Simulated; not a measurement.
**PH₂+ (triplet): correlated methods under varied settings at a displaced geometry (v1)**

Aim: run PH₂+ (triplet) at one geometry under a spread of methods and options, and see what each costs and gives.

Computed with an electronic-structure code, Gaussian basis. Level: the settings change from run to run.

15 further runs of the same task are left out: 6 that didn't finish, 9 set aside as unsound or not needed. Runs told in other sessions of the task aren't counted.

**1. What is computed**

The geometry is a PBE0/def2-TZVP stationary point (not a proven minimum) with its atoms shifted at random (size 0.040 Å).

3 atoms, charge 1, spin multiplicity 3.

Atoms are counted from 1 here; the program's logs count them from 0.

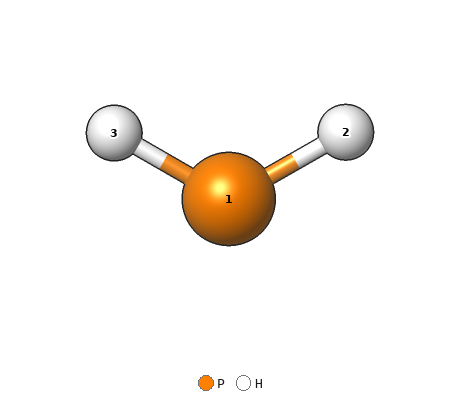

The geometry (phosphorus orange, hydrogen white); atoms are numbered from 1 in the order of the file.

**2. NEVPT2(8,5)/cc-pVDZ**

Input file in.yaml:

```yaml
crystal:
  periodic: [false, false, false]
  atoms:
    - {symbol: P, position_ang: [-0.001415, -0.042639, 0.001983]}
    - {symbol: H, position_ang: [-0.002248, 0.625484, -1.248888]}
    - {symbol: H, position_ang: [0.045716, 0.684794, 1.187935]}
basis:
  gaussian: {orbitals: cc-pVDZ}
total_charge: 1
magnetization: {spin_polarized: false, initial_magnetization: 2}
correlation: {method: sc_nevpt2, electrons: all, active_space: {window: {electrons: 8, orbitals: 5}}}
accuracy: high
```

Command:

```console
dft run in.yaml --threads 1 --pin off --events-out ev --progress --plain --max-ram 2393MiB
```

Log:

```text
Functional definition: HF
  name "HF"
  cite "Fock, Z. Phys. 61, 126 (1930) doi:10.1007/BF01340294"
  parent pbe
  exchange = exact_x
  correlation = 0
545 factors; integrals over basis functions are off by at most 3.0e-9 eV
mean field evaluation 1: about -9292.9034 eV, gradient 7.4e0 eV
mean field evaluation 2: about -9292.9099 eV, gradient 7.4e0 eV
mean field evaluation 4: about -9293.3962 eV, gradient 5.0e-1 eV
mean field evaluation 8: about -9293.4003 eV, gradient 4.3e-4 eV
mean field -9293.40034954 eV, -341.5261635524 hartree, gradient 2.4e-8 eV, S^2 2.000000; 0 other end points of the search recorded, 0 dependent functions left out
reference -9293.40034954 eV, -341.5261635524 hartree; 9, 7 occupied and 19, 21 virtual orbitals, 545 factors
state -9293.40183524 eV, -341.5262181509 hartree
state -9293.40183524 eV, -341.5262181509 hartree; corrected -9295.09281585 eV, -341.5883605424 hartree
WARN: 3 active orbitals are nearly empty or full. The corrections depend on them more than the energy does, and are more stable in an active space without them
Total energy: -9295.09281585 eV, -341.5883605424 hartree
```

It took 1.8 s on 1 thread of Arm Neoverse V1, shared host.

From the report: 12 determinants; active occupations 2.00, 2.00, 2.00, 1.00, 1.00. The report marks this result as in doubt.

**3. MRCISD+Q(relaxed)(2,7)/6-31++G****

Input file in.yaml:

```yaml
crystal:
  periodic: [false, false, false]
  atoms:
    - {symbol: P, position_ang: [-0.001415, -0.042639, 0.001983]}
    - {symbol: H, position_ang: [-0.002248, 0.625484, -1.248888]}
    - {symbol: H, position_ang: [0.045716, 0.684794, 1.187935]}
basis:
  gaussian: {orbitals: "6-31++G**"}
total_charge: 1
magnetization: {spin_polarized: false, initial_magnetization: 2}
correlation: {method: fic_mrcisd_q_relaxed, electrons: outside_noble_gas, active_space: {window: {electrons: 2, orbitals: 7}}}
accuracy: high
scf: {lower_state_search: full}
```

Launched as before.

Log:

```text
Functional definition: HF
  name "HF"
  cite "Fock, Z. Phys. 61, 126 (1930) doi:10.1007/BF01340294"
  parent pbe
  exchange = exact_x
  correlation = 0
602 factors; integrals over basis functions are off by at most 4.1e-9 eV
mean field evaluation 1: about -9292.4072 eV, gradient 8.1e0 eV
mean field evaluation 2: about -9292.4116 eV, gradient 8.1e0 eV
mean field evaluation 4: about -9292.9378 eV, gradient 5.2e-1 eV
mean field evaluation 8: about -9292.9419 eV, gradient 2.9e-4 eV
mean field evaluation 16: about -9261.9686 eV, gradient 4.5e1 eV
mean field evaluation 32: about -9292.9267 eV, gradient 8.0e-1 eV
mean field evaluation 64: about -9292.8035 eV, gradient 4.0e0 eV
mean field -9292.94186348 eV, -341.5093145008 hartree, gradient 2.9e-8 eV, S^2 2.000000; 5 other end points of the search recorded, 0 dependent functions left out
reference -9292.94186348 eV, -341.5093145008 hartree; 9, 7 occupied and 26, 28 virtual orbitals, 602 factors
state -9293.07272211 eV, -341.5141234667 hartree
contracted CI cycle   1: correlation -0.00000000 eV, -0.0000000000 hartree, residual 1.26e1 eV
contracted CI cycle   2: correlation -2.39749347 eV, -0.0881062600 hartree, residual 2.47e0 eV
contracted CI cycle   3: correlation -2.51704415 eV, -0.0924996664 hartree, residual 8.13e-1 eV
contracted CI cycle   4: correlation -2.53039399 eV, -0.0929902638 hartree, residual 2.49e-1 eV
contracted CI cycle   5: correlation -2.53157047 eV, -0.0930334988 hartree, residual 6.85e-2 eV
contracted CI cycle   6: correlation -2.53168367 eV, -0.0930376588 hartree, residual 2.57e-2 eV
contracted CI cycle   7: correlation -2.53169883 eV, -0.0930382159 hartree, residual 8.81e-3 eV
contracted CI cycle   8: correlation -2.53170052 eV, -0.0930382782 hartree, residual 2.86e-3 eV
contracted CI cycle   9: correlation -2.53170070 eV, -0.0930382847 hartree, residual 9.78e-4 eV
contracted CI cycle  10: correlation -2.53170072 eV, -0.0930382854 hartree, residual 2.96e-4 eV
contracted CI cycle  11: correlation -2.53170072 eV, -0.0930382855 hartree, residual 9.27e-5 eV
contracted CI cycle  12: correlation -2.53170072 eV, -0.0930382855 hartree, residual 2.82e-5 eV
contracted CI cycle  13: correlation -2.53170072 eV, -0.0930382855 hartree, residual 9.29e-6 eV
contracted CI cycle  14: correlation -2.53170072 eV, -0.0930382855 hartree, residual 3.09e-6 eV
state -9293.07272211 eV, -341.5141234667 hartree; corrected -9295.73835059 eV, -341.6120835065 hartree
WARN: 1 active orbitals are nearly empty or full. The corrections depend on them more than the energy does, and are more stable in an active space without them
Total energy: -9295.73835059 eV, -341.6120835065 hartree
```

It took 4.2 s on 1 thread of Arm Neoverse V1, shared host.

From the report: 24 determinants; active occupations 1.00, 1.00, 0.00, 0.00, 0.00, 0.00, 0.00. The report marks this result as in doubt.

**4. HF (ROHF)/def2-TZVP**

Input file in.yaml:

```yaml
crystal:
  periodic: [false, false, false]
  atoms:
    - {symbol: P, position_ang: [-0.001415, -0.042639, 0.001983]}
    - {symbol: H, position_ang: [-0.002248, 0.625484, -1.248888]}
    - {symbol: H, position_ang: [0.045716, 0.684794, 1.187935]}
basis:
  gaussian: {orbitals: def2-TZVP}
total_charge: 1
magnetization: {spin_polarized: false, initial_magnetization: 2}
hamiltonian: {xc: hf, pseudopotentials: {relativity: none}}
output: {orbitals: {seedname: orbitals}}
```

Launched as before.

Log:

```text
Functional definition: HF
  name "HF"
  cite "Fock, Z. Phys. 61, 126 (1930) doi:10.1007/BF01340294"
  parent pbe
  exchange = exact_x
  correlation = 0
428 factors; their error is unknown
mean field evaluation 1: about -9292.9846 eV, gradient 8.9e0 eV
mean field evaluation 2: about -9293.5031 eV, gradient 2.7e0 eV
mean field evaluation 4: about -9293.6004 eV, gradient 2.2e-1 eV
mean field evaluation 8: about -9293.6481 eV, gradient 4.5e-5 eV
mean field -9293.64812298 eV, -341.5352690586 hartree, gradient 4.5e-5 eV, S^2 2.000000; 0 other end points of the search recorded, 0 dependent functions left out
reference -9293.64812298 eV, -341.5352690586 hartree; 9, 7 occupied and 40, 42 virtual orbitals, 428 factors
Total energy: -9293.64812298 eV, -341.5352690586 hartree
```

Run time: 0.27 s. Hardware: 1 thread of Arm Neoverse V1, shared host.

**5. CCSD/cc-pVTZ**

Input file in.yaml:

```yaml
crystal:
  periodic: [false, false, false]
  atoms:
    - {symbol: P, position_ang: [-0.001415, -0.042639, 0.001983]}
    - {symbol: H, position_ang: [-0.002248, 0.625484, -1.248888]}
    - {symbol: H, position_ang: [0.045716, 0.684794, 1.187935]}
basis:
  gaussian: {orbitals: cc-pVTZ}
total_charge: 1
magnetization: {spin_polarized: true, initial_magnetization: 2}
hamiltonian: {xc: {name: PBE0}}
correlation: {method: ccsd, electrons: outside_noble_gas}
```

The command is unchanged.

Log:

```text
Functional definition: PBE0
  name "PBE0"
  cite "Adamo & Barone, J. Chem. Phys. 110, 6158 (1999) doi:10.1063/1.478522"
  cite "Perdew, Burke & Ernzerhof, Phys. Rev. Lett. 77, 3865 (1996) doi:10.1103/PhysRevLett.77.3865"
  parent pbe
  parameter a = 0.25
  parameter kappa = 0.804
  parameter beta = 0.06672455060314922
  exchange = (1 - a)*pbe_x(kappa = kappa, mu = beta*pi^2/3) + a*exact_x
  correlation = pbe_c(beta = beta)
340 factors; integrals over basis functions are off by at most 1.0e-3 eV
mean field evaluation 1: about -9305.7114 eV, gradient 9.8e0 eV
mean field evaluation 2: about -9305.7109 eV, gradient 9.8e0 eV
mean field evaluation 4: about -9306.2731 eV, gradient 4.1e-1 eV
mean field evaluation 8: about -9306.2748 eV, gradient 1.1e-2 eV
mean field evaluation 16: about -9306.2748 eV, gradient 8.8e-6 eV
mean field -9306.27483095 eV, -341.9992920178 hartree, gradient 8.8e-6 eV, S^2 2.004159; 0 other end points of the search recorded, 0 dependent functions left out
5 core orbitals not correlated: weight in the atoms' cores, before any rotation towards them, 1.000 or more for the frozen orbitals, at most 0.000 for the correlated occupied ones
reference -9293.67452246 eV, -341.5362392216 hartree; 4, 2 occupied and 53, 55 virtual orbitals, 340 factors
second order -2.88350382 eV of doubles, -0.09286381 eV of singles
cycle   1  -3.37175320 eV  change   -4.0e-1 eV  update   4.3e-2
cycle   2  -3.50841138 eV  change   -1.4e-1 eV  update   1.4e-2
cycle   3  -3.51403995 eV  change   -5.6e-3 eV  update   3.8e-3
cycle   4  -3.51460193 eV  change   -5.6e-4 eV  update   1.4e-3
cycle   5  -3.51438370 eV  change    2.2e-4 eV  update   5.3e-4
cycle   6  -3.51443389 eV  change   -5.0e-5 eV  update   1.4e-4
cycle   7  -3.51446735 eV  change   -3.3e-5 eV  update   4.1e-5
cycle   8  -3.51447045 eV  change   -3.1e-6 eV  update   1.4e-5
cycle   9  -3.51446748 eV  change    3.0e-6 eV  update   4.4e-6
Total energy: -9297.18898994 eV, -341.6653935193 hartree
```

It took 1.5 s on 1 thread of Arm Neoverse V1, shared host.

From the report: ⟨S²⟩ of the determinant 2.004 (pure triplet: 2.00); correlation -3.5145 eV; T1 0.010; largest double amplitude 0.04. The orbitals are Kohn-Sham ones, so correlation energy and T1 don't compare with those on Hartree-Fock orbitals.

**6. MRCISD+Q(4,7)/cc-pVDZ**

Input file in.yaml:

```yaml
crystal:
  periodic: [false, false, false]
  atoms:
    - {symbol: P, position_ang: [-0.001415, -0.042639, 0.001983]}
    - {symbol: H, position_ang: [-0.002248, 0.625484, -1.248888]}
    - {symbol: H, position_ang: [0.045716, 0.684794, 1.187935]}
basis:
  gaussian: {orbitals: cc-pVDZ}
total_charge: 1
magnetization: {spin_polarized: false, initial_magnetization: 2}
correlation: {method: fic_mrcisd_q, electrons: all, active_space: {window: {electrons: 4, orbitals: 7}, states: [{multiplicity: 3, weights: [1, 1]}, {multiplicity: 5, weights: [1]}], root: 0}}
```

The command is unchanged.

Log:

```text
Functional definition: HF
  name "HF"
  cite "Fock, Z. Phys. 61, 126 (1930) doi:10.1007/BF01340294"
  parent pbe
  exchange = exact_x
  correlation = 0
500 factors; integrals over basis functions are off by at most 1.7e-7 eV
mean field evaluation 1: about -9292.9094 eV, gradient 7.4e0 eV
mean field evaluation 2: about -9292.9106 eV, gradient 7.4e0 eV
mean field evaluation 4: about -9293.3967 eV, gradient 5.0e-1 eV
mean field evaluation 8: about -9293.4003 eV, gradient 3.2e-4 eV
mean field -9293.40034951 eV, -341.5261635516 hartree, gradient 2.2e-6 eV, S^2 2.000000; 0 other end points of the search recorded, 0 dependent functions left out
reference -9293.40034951 eV, -341.5261635516 hartree; 9, 7 occupied and 19, 21 virtual orbitals, 500 factors
state -9293.88638599 eV, -341.5440250628 hartree
state -9288.69133870 eV, -341.3531105960 hartree
contracted CI cycle   1: correlation 0.00000000 eV, 0.0000000000 hartree, residual 1.38e1 eV
contracted CI cycle   2: correlation -2.45636070 eV, -0.0902695908 hartree, residual 2.45e0 eV
contracted CI cycle   3: correlation -2.53301642 eV, -0.0930866363 hartree, residual 5.67e-1 eV
contracted CI cycle   4: correlation -2.53777419 eV, -0.0932614812 hartree, residual 1.56e-1 eV
contracted CI cycle   5: correlation -2.53815397 eV, -0.0932754379 hartree, residual 4.44e-2 eV
contracted CI cycle   6: correlation -2.53818199 eV, -0.0932764679 hartree, residual 1.11e-2 eV
contracted CI cycle   7: correlation -2.53818395 eV, -0.0932765399 hartree, residual 3.07e-3 eV
contracted CI cycle   8: correlation -2.53818412 eV, -0.0932765459 hartree, residual 9.21e-4 eV
state -9293.88638599 eV, -341.5440250628 hartree; corrected -9296.55046040 eV, -341.6419279916 hartree
contracted CI cycle   1: correlation 0.00000000 eV, 0.0000000000 hartree, residual 1.35e1 eV
contracted CI cycle   2: correlation -2.59808314 eV, -0.0954777945 hartree, residual 2.57e0 eV
contracted CI cycle   3: correlation -2.70263510 eV, -0.0993200081 hartree, residual 6.67e-1 eV
contracted CI cycle   4: correlation -2.71159997 eV, -0.0996494607 hartree, residual 2.09e-1 eV
contracted CI cycle   5: correlation -2.71260709 eV, -0.0996864720 hartree, residual 8.41e-2 eV
contracted CI cycle   6: correlation -2.71278034 eV, -0.0996928386 hartree, residual 3.84e-2 eV
contracted CI cycle   7: correlation -2.71280845 eV, -0.0996938717 hartree, residual 1.26e-2 eV
contracted CI cycle   8: correlation -2.71281116 eV, -0.0996939714 hartree, residual 3.52e-3 eV
contracted CI cycle   9: correlation -2.71281136 eV, -0.0996939788 hartree, residual 9.94e-4 eV
state -9288.69133870 eV, -341.3531105960 hartree; corrected -9291.58672137 eV, -341.4595139466 hartree
state -9284.33725446 eV, -341.1931009516 hartree
contracted CI cycle   1: correlation 0.00000000 eV, 0.0000000000 hartree, residual 1.33e1 eV
contracted CI cycle   2: correlation -2.54894814 eV, -0.0936721165 hartree, residual 2.55e0 eV
contracted CI cycle   3: correlation -2.65358762 eV, -0.0975175463 hartree, residual 7.24e-1 eV
contracted CI cycle   4: correlation -2.66616014 eV, -0.0979795780 hartree, residual 2.84e-1 eV
contracted CI cycle   5: correlation -2.66801282 eV, -0.0980476626 hartree, residual 1.00e-1 eV
contracted CI cycle   6: correlation -2.66827090 eV, -0.0980571470 hartree, residual 4.26e-2 eV
contracted CI cycle   7: correlation -2.66831551 eV, -0.0980587863 hartree, residual 1.70e-2 eV
contracted CI cycle   8: correlation -2.66832154 eV, -0.0980590080 hartree, residual 6.27e-3 eV
contracted CI cycle   9: correlation -2.66832244 eV, -0.0980590410 hartree, residual 2.45e-3 eV
contracted CI cycle  10: correlation -2.66832256 eV, -0.0980590454 hartree, residual 8.13e-4 eV
state -9284.33725446 eV, -341.1931009516 hartree; corrected -9287.20190500 eV, -341.2983749171 hartree
Total energy: -9296.55046040 eV, -341.6419279916 hartree
```

Run time: 4 s. Hardware: 1 thread of Arm Neoverse V1, shared host.

From the report: 220 determinants; active occupations (of the averaged states) 1.32, 1.31, 1.00, 0.35, 0.01, 0.01, 0.01.

**7. CCSD(T)/cc-pVDZ**

Input file in.yaml:

```yaml
crystal:
  periodic: [false, false, false]
  atoms:
    - {symbol: P, position_ang: [-0.001415, -0.042639, 0.001983]}
    - {symbol: H, position_ang: [-0.002248, 0.625484, -1.248888]}
    - {symbol: H, position_ang: [0.045716, 0.684794, 1.187935]}
basis:
  gaussian: {orbitals: cc-pVDZ}
total_charge: 1
magnetization: {spin_polarized: false, initial_magnetization: 2}
hamiltonian: {xc: {name: r2SCAN}}
correlation: {method: ccsd_t, electrons: outside_noble_gas}
accuracy: high
scf: {lower_state_search: off}
```

Same command.

Log:

```text
Functional definition: r2SCAN
  name "r2SCAN"
  cite "Furness, Kaplan, Ning, Perdew & Sun, J. Phys. Chem. Lett. 11, 8208 (2020) doi:10.1021/acs.jpclett.0c02405"
  cite "Furness, Kaplan, Ning, Perdew & Sun, J. Phys. Chem. Lett. 11, 9248 (2020) doi:10.1021/acs.jpclett.0c03077"
  parent r2scan
  parameter k0 = 0.174
  parameter k1 = 0.065
  parameter a1 = 4.9479
  exchange = r2scan_x(k0 = k0, k1 = k1, a1 = a1)
  correlation = r2scan_c
these checks for a lower state are left out or cut short: stability, starts, cluster_reference, orbital_swaps, neighbouring_geometries, increment
545 factors; integrals over basis functions are off by at most 3.0e-9 eV
mean field evaluation 1: about -9308.2481 eV, gradient 1.0e1 eV
mean field evaluation 2: about -9308.2466 eV, gradient 1.0e1 eV
mean field evaluation 4: about -9308.7045 eV, gradient 3.4e-1 eV
mean field evaluation 8: about -9308.7053 eV, gradient 4.8e-2 eV
mean field evaluation 16: about -9308.7053 eV, gradient 3.1e-7 eV
mean field -9308.70531655 eV, -342.0886107160 hartree, gradient 1.6e-8 eV, S^2 2.000000; 0 other end points of the search recorded, 0 dependent functions left out
5 core orbitals not correlated: weight in the atoms' cores, before any rotation towards them, 1.000 or more for the frozen orbitals, at most 0.000 for the correlated occupied ones
reference -9293.25849545 eV, -341.5209505109 hartree; 4, 2 occupied and 19, 21 virtual orbitals, 545 factors
second order -2.29790665 eV of doubles, -0.12094518 eV of singles
cycle   1  -2.83468021 eV  change   -4.2e-1 eV  update   4.3e-2
cycle   2  -2.96495783 eV  change   -1.3e-1 eV  update   1.4e-2
cycle   3  -2.97198966 eV  change   -7.0e-3 eV  update   4.1e-3
cycle   4  -2.97256681 eV  change   -5.8e-4 eV  update   1.3e-3
cycle   5  -2.97233913 eV  change    2.3e-4 eV  update   4.8e-4
cycle   6  -2.97238416 eV  change   -4.5e-5 eV  update   1.2e-4
cycle   7  -2.97242397 eV  change   -4.0e-5 eV  update   3.2e-5
cycle   8  -2.97241703 eV  change    6.9e-6 eV  update   9.5e-6
cycle   9  -2.97241643 eV  change    6.0e-7 eV  update   3.9e-6
cycle  10  -2.97241749 eV  change   -1.1e-6 eV  update   1.6e-6
cycle  11  -2.97241744 eV  change    5.5e-8 eV  update   5.6e-7
cycle  12  -2.97241718 eV  change    2.6e-7 eV  update   2.2e-7
cycle  13  -2.97241728 eV  change   -1.0e-7 eV  update   1.0e-7
cycle  14  -2.97241732 eV  change   -4.0e-8 eV  update   4.2e-8
cycle  15  -2.97241733 eV  change   -1.4e-8 eV  update   2.0e-8
cycle  16  -2.97241734 eV  change   -4.7e-9 eV  update   1.2e-8
cycle  17  -2.97241716 eV  change    1.8e-7 eV  update   5.2e-8
cycle  18  -2.97241713 eV  change    3.6e-8 eV  update   1.6e-8
cycle  19  -2.97241712 eV  change    3.0e-9 eV  update   4.4e-9
cycle  20  -2.97241712 eV  change    1.1e-9 eV  update   1.5e-9
cycle  21  -2.97241712 eV  change   3.8e-10 eV  update  4.2e-10
perturbative correction -0.06068024 eV, -0.0022299576 hartree
Total energy: -9296.29159281 eV, -341.6324147829 hartree
Checks for a lower state left out: stability, starts, cluster_reference, orbital_swaps, neighbouring_geometries, increment
```

Run time: 2.8 s. Hardware: 1 thread of Arm Neoverse V1, shared host.

From the report: correlation -3.0331 eV; T1 0.016; largest double amplitude 0.04. The orbitals are Kohn-Sham ones, so correlation energy and T1 don't compare with those on Hartree-Fock orbitals.

**8. All runs side by side**

Where basis and cores are those of an earlier UCCSDT(Q)/cc-pVTZ run (-9297.3726 eV), and the records show the same count of frozen orbitals and kind of state, the miss against it is given; a blank cell means that this couldn't be shown. † marks a result that the program doubts.

| level | correlated | functions | energy (eV) | from UCCSDT(Q) (meV) | time |
| --- | --- | --- | --- | --- | --- |
| NEVPT2(8,5)/cc-pVDZ † | all | 28 | -9295.0928 |  | 1.8 s |
| MRCISD+Q(relaxed)(2,7)/6-31++G** † | outside noble gas | 35 | -9295.7384 |  | 4.2 s |
| HF (ROHF)/def2-TZVP |  | 49 | -9293.6481 |  | 0.27 s |
| CCSD/cc-pVTZ (on PBE0 orbitals) | outside noble gas | 62 | -9297.1890 | 183.6 | 1.5 s |
| MRCISD+Q(4,7)/cc-pVDZ (lowest root of an average) | all | 28 | -9296.5505 |  | 4 s |
| CCSD(T)/cc-pVDZ (on r2SCAN orbitals) | outside noble gas | 28 | -9296.2916 |  | 2.8 s |

**9. Summary of results**

| quantity | value |
| --- | --- |
| runs | 6 |
| quickest | HF (ROHF)/def2-TZVP, 0.27 s |
| slowest | MRCISD+Q(relaxed)(2,7)/6-31++G** †, 4.2 s |

In words: Total energies in different bases, with other cores or another treatment of relativity can't be set against each other. MRCISD+Q(relaxed)(2,7)/6-31++G** † took 15 times as long as HF (ROHF)/def2-TZVP; the jobs differ in more than the method. Cores frozen from Kohn-Sham orbitals shift the total energy.
